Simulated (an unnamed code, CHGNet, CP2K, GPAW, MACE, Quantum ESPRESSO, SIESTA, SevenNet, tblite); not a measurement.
**Forces in MgAl2C2 (P-3m1) (90 atoms), program by program**

Aim: forces, pressure and gap of MgAl2C2 (P-3m1) (90 atoms) at one geometry, from other programs and methods, against plane-wave PBE.

Results are calculated, not measured.

## (1) The structure

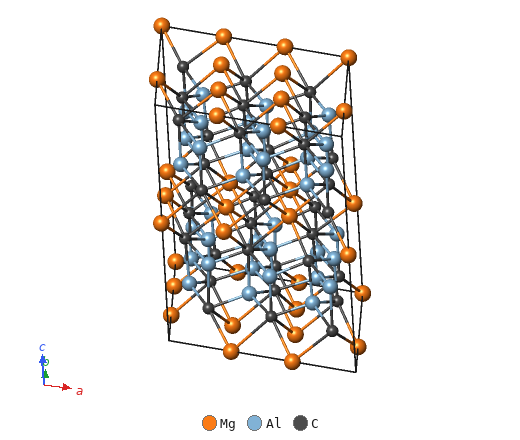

The cell (magnesium orange, aluminium light blue, carbon dark grey). Bonds to atoms that aren't drawn are left out. Some periodic images of atoms are drawn too.

The cell holds 90 atoms (18 Mg, 36 Al and 36 C), with edges of 10.13, 10.13 and 11.63 Å. Recipe: MgAl2C2, space group P-3m1, structure from the Crystallography Open Database, 3 x 3 x 2 conventional cells; every coordinate displaced by a Gaussian of 0.01 Å. Then every atom was moved at random, 0.05 Å r.m.s. a Cartesian component. The density is 2.96 g/cm³.

## (2) The reference input

Quantum ESPRESSO 7.5: Kohn-Sham DFT, PBE, SSSP efficiency 1.3.0 pseudopotentials, plane waves. Its input, pw.in:

```
&control
  calculation = 'scf'
  pseudo_dir = './pseudo'
  outdir = './tmp'
  disk_io = 'none'
  tprnfor = .true.
  tstress = .true.
/
&system
  ibrav = 0
  nat = 90
  ntyp = 3
  ecutwfc = 45
  ecutrho = 360
  nosym = .true.
  occupations = 'smearing'
  smearing = 'fd'
  degauss = 0.003675
/
&electrons
  conv_thr = 4.5e-07
  electron_maxstep = 100
  mixing_beta = 0.2
  mixing_mode = 'local-TF'
  diagonalization = 'david'
/
ATOMIC_SPECIES
Mg 24.305 Mg.upf
Al 26.982 Al.upf
C 12.011 C.upf
CELL_PARAMETERS angstrom
10.13100 0.00000 0.00000
-5.06550 8.77370 0.00000
0.00000 0.00000 11.63400
ATOMIC_POSITIONS crystal
Mg 0.00131 0.99515 0.00119
Al 0.11553 0.21942 0.18463
Al 0.23121 0.11625 0.31749
C 0.10720 0.21629 0.37481
[... 84 atom lines left out ...]
C 0.78783 0.89524 0.85995
C 0.89427 0.78135 0.63155
K_POINTS gamma
```

```console
$ OMP_NUM_THREADS=1 mpirun -np 2 pw.x -in pw.in > output.txt
```

Elapsed: 3.9 min, on 2 MPI ranks of Arm Neoverse V2, shared host; peak memory 2.4 GiB.

It converged with an r.m.s. force component of 1.4 eV/Å and a pressure of 3.7 GPa.

Its highest filled and lowest empty levels lie 1.81 eV apart on its k-points.

## (3) The other programs

- CHGNet: machine-learned potential, published weights.
- CP2K 2026.2: Gaussian basis with GTH pseudopotentials and a plane-wave density; labels give functional, basis (MOLOPT sets; SR short-range, UZH the newer set with its own potentials), grid cutoff/relative cutoff and solver (OT: orbital transformation; TRS4, TC2, SIGN: linear-scaling purification with its sparsity filter), or its built-in tight binding.
- GPAW 26.7.0: PAW with atomic orbitals (LCAO), plane waves or a real-space grid of spacing h.
- MACE: machine-learned potential, published weights.
- Quantum ESPRESSO 7.5: plane waves; labels (QE) give functional, pseudopotential set and cutoffs of waves/density.
- SIESTA 5.4.2: numerical atomic orbitals, whose automatically made sets are far from complete, with PseudoDojo norm-conserving potentials that we converted to its format (checked against plane waves on the same files for H, C, O, Si, Ge and Ca alone); labels give functional, basis size, energy shift and mesh cutoff.
- SevenNet: machine-learned potential, published weights.
- tblite 0.8.0: extended tight binding, driven from Python.

All use the same cell and atoms, and the electronic-structure runs the same k-mesh.

## (4) All runs compared

Differences are against the reference: forces as r.m.s. over components, share as that over the reference's r.m.s. force, slope as the fitted ratio of a run's forces to the reference's.

```
                                                    run  Δ force, r.m.s. (meV/Å)  share (%)  slope  Δ pressure (GPa)  Δ gap (eV)  cores  CPU time  memory (GiB)
                                              reference                        -          -      -                 -           -      2   7.8 min           2.4
                                 CHGNet 0.3.0 potential                      563       40.3  0.657            -0.857           -      1         -             -
        CP2K PBE, DZVP-UZH, 1200/50 Ry, diagonalisation                      203       14.6  1.002             0.103     -0.0415      2         -             -
CP2K PBE, DZVP-UZH, 600/50 Ry, diagonalisation (coarse)                      368       26.4  1.002             0.157     -0.0518      4         -             -
                            GPAW LDA, LCAO dzp, h 0.2 Å                     20.6       1.48  0.998                 -     -0.0958      1         -             -
                            GPAW PBE, LCAO dzp, h 0.2 Å                     82.7       5.93  1.005                 -     -0.0217      1         -             -
               GPAW PBE, LCAO sz(dzp), h 0.2 Å (coarse)                      549       39.3  1.228                 -       0.106      1         -             -
              GPAW PBE, LCAO szp(dzp), h 0.2 Å (coarse)                     88.2       6.32  1.035                 -      -0.106      1         -             -
                            MACE MPA-0 medium potential                      224       16.1  0.874            -0.224           -      1         -             -
                            QE PBE, gbrv-1.5, 40/200 Ry                     9.70      0.695  0.996           -0.0394      0.0089      2   3.9 min           1.1
         QE PBE, sssp-1.3.0-efficiency, 45/360 Ry, paro                    0.111      0.008  1.000           -0.0027     -2.0e-4      4    10 min           2.8
    SIESTA PBE, DZ, shift 0.01 Ry, mesh 500 Ry (coarse)                      501       35.9  1.145              8.80       0.197      2         -             -
            SIESTA PBE, DZP, shift 0.01 Ry, mesh 500 Ry                     91.6       6.57  1.029              3.13     -0.0865      2         -             -
                                SevenNet l3i5 potential                      226       16.2  0.875            -0.540           -      1         -             -
                                        tblite GFN1-xTB                      574       41.2  0.893              27.9           -      1         -             -
```

Rows marked coarse were listed beforehand as settings not expected to be converged; some can still land near the reference.

CPU time is summed over cores on shared hosts, so it is rough.

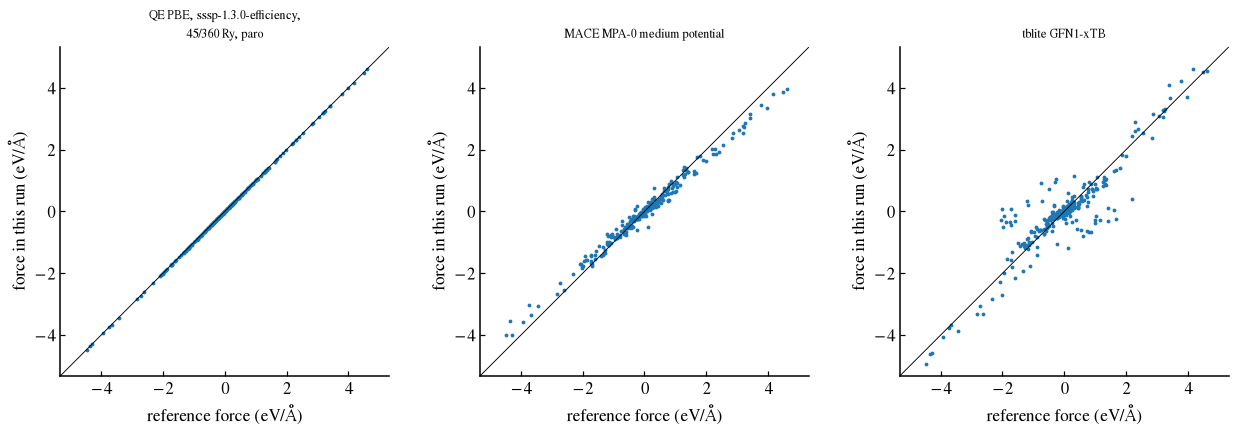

Force components against those of the reference; the line marks equality.

## (5) What came out

Forces lie from 0.008 % (QE PBE, sssp-1.3.0-efficiency, 45/360 Ry, paro) to 41 % (tblite GFN1-xTB) of the reference's r.m.s. force of 1.4 eV/Å away from it. Other PBE runs on plane waves or a grid: QE PBE, gbrv-1.5, 40/200 Ry 0.69 % and QE PBE, sssp-1.3.0-efficiency, 45/360 Ry, paro 0.008 % of the r.m.s. force; the reference has errors of its own, so differences under a few per cent don't tell which side is nearer the exact PBE result. With the reference's own potentials and cutoffs, another solver or threshold moves forces by 0.008 % (QE PBE, sssp-1.3.0-efficiency, 45/360 Ry, paro). The PBE runs in local orbitals, coarse settings apart, differ by 5.9 % (GPAW PBE, LCAO dzp, h 0.2 Å) to 15 % (CP2K PBE, DZVP-UZH, 1200/50 Ry, diagonalisation); basis, grid and potentials can all enter.

Tight binding differs by 41 % (tblite GFN1-xTB); it is another model, with fitted parameters of its own, and the xTB methods hold dispersion. Machine-learned potentials differ by 16 % (MACE MPA-0 medium potential) to 40 % (CHGNet 0.3.0 potential); they were trained on other programs' data. Among those trained on PBE data the slope goes as low as 0.66, which softening far from their training structures can give, though the reference's k-sampling is untested too. Rows with another functional or a dispersion term differ by 1.5 % (GPAW LDA, LCAO dzp, h 0.2 Å), which mixes the change of model with differences of basis and potentials. Runs with settings chosen to be coarse differ by 6.3 % (GPAW PBE, LCAO szp(dzp), h 0.2 Å) to 39 % (GPAW PBE, LCAO sz(dzp), h 0.2 Å), their programs' other errors included. GPAW PBE, LCAO sz(dzp), h 0.2 Å stiffens the forces by a factor of 1.23 while following their directions (correlation 0.968); the slopes of the 4 GPAW runs lie between 1.00 and 1.23. From CP2K PBE, DZVP-UZH, 600/50 Ry, diagonalisation to the finer CP2K PBE, DZVP-UZH, 1200/50 Ry, diagonalisation the share falls from 26 to 15 %. Pressures at PBE, coarse settings apart, lie -0.04 to +3.13 GPa from the reference's. Gaps at PBE, coarse settings apart, lie -0.09 to +0.01 eV from the reference's, on k-points that hold the band edges only if these fold onto them. A pressure off by over 25 GPa (tblite GFN1-xTB) is no usable stress for this cell.

**Limits.** Periodic xTB results under one method name differ between programs and library versions. The potentials hold different valence shells: 288 electrons in the reference, 432 in CP2K with DZVP-UZH, 432 in GPAW, 432 in Quantum ESPRESSO with GBRV and 432 in SIESTA; this bears on time and differences. The reference's pressure holds the uncorrected Pulay stress of its 45 Ry basis, so small pressure differences may be the reference's own error. Machine-learned potentials mimic data converged in k, so the reference's own k-point error enters their differences. The reference's stress is far from hydrostatic: its diagonal is 5.6, 6.0, -0.6 GPa, compression counted positive. The published positions, changed by the recipe (random displacements or longer bonds to H), lie far from the minimum at this level of theory. The electronic-structure runs sample only Γ, in a cell whose shortest periodic width is 9 Å. The reference's pressure of 3.7 GPa reflects the volume that the recipe set, positions that aren't this level's minimum and the coarse k-sampling. Where levels are smeared, the DFT runs use Fermi–Dirac occupations at 580 K (0.05 eV), and energies are free energies. The atoms were displaced at random, and shares hang on the size of the forces that this gives. The reference's cutoffs and mesh weren't converged further here.

[Logs are printed without paths, hosts, clocks, repeated set-up lines and the standing remarks that a program may print on its own settings, such as how far it seeks lower states.]

[Hosts, paths, dates, database ids (printed as entryN), source tags and the programs' standing remarks are cut or masked in the printed files.]

[Cells were taken only where this reference lay near another plane-wave run.]
